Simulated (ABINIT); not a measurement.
# BaTiO₃: electron bands

BaTiO₃ in the tetragonal space group P4mm; a = 3.990 Å and c = 4.023 Å. The bands below were computed with PBE in ABINIT (a plane-wave cutoff of 1034 eV). Dots are the computed points. Zero is the top of the valence band.

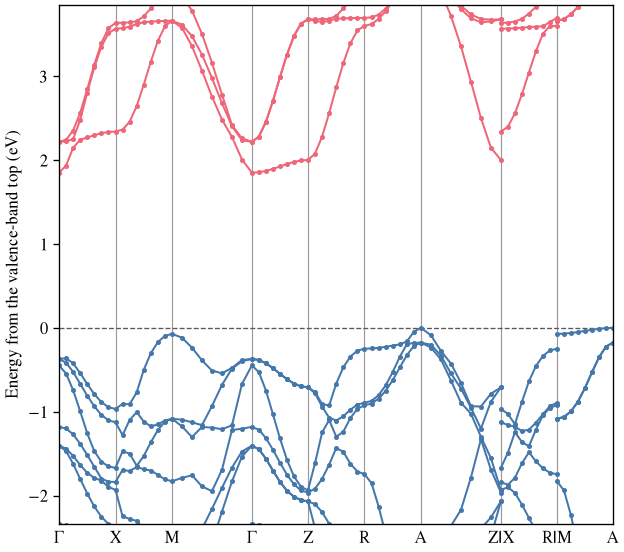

Along this path the valence-band top lies at A and the conduction-band bottom at Γ. That makes an indirect gap of 1.85 eV. Vertical transitions start at 2.22 eV, at Γ. PBE as a rule gives too small a gap, so the measured one is probably larger. Spin–orbit coupling isn't included.

```
point  highest filled (eV)  lowest empty (eV)  difference (eV)
    Γ                −0.37               1.85             2.22
    X                −0.97               2.34             3.31
    M                −0.07               3.66             3.73
    Z                −0.71               2.00             2.71
    R                −0.25               3.60             3.85
    A                 0.00               4.25             4.25
```

Some of these levels lie outside the frame of the plot.

Measured cost of this study's runs, whether or not they are used above (ABINIT, PBE, BaTiO3, 5 atoms, cutoff 38 Ha), all on 4 MPI ranks of Intel Xeon 6975P-C (Granite Rapids), shared host:

| run | k-mesh | wall time |
| --- | --- | --- |
| SCF | 6×6×6 | 52 s |
| bands | – | 62 s |

Each time is that of one step. Some steps read the files of earlier runs, which need not all be listed here.
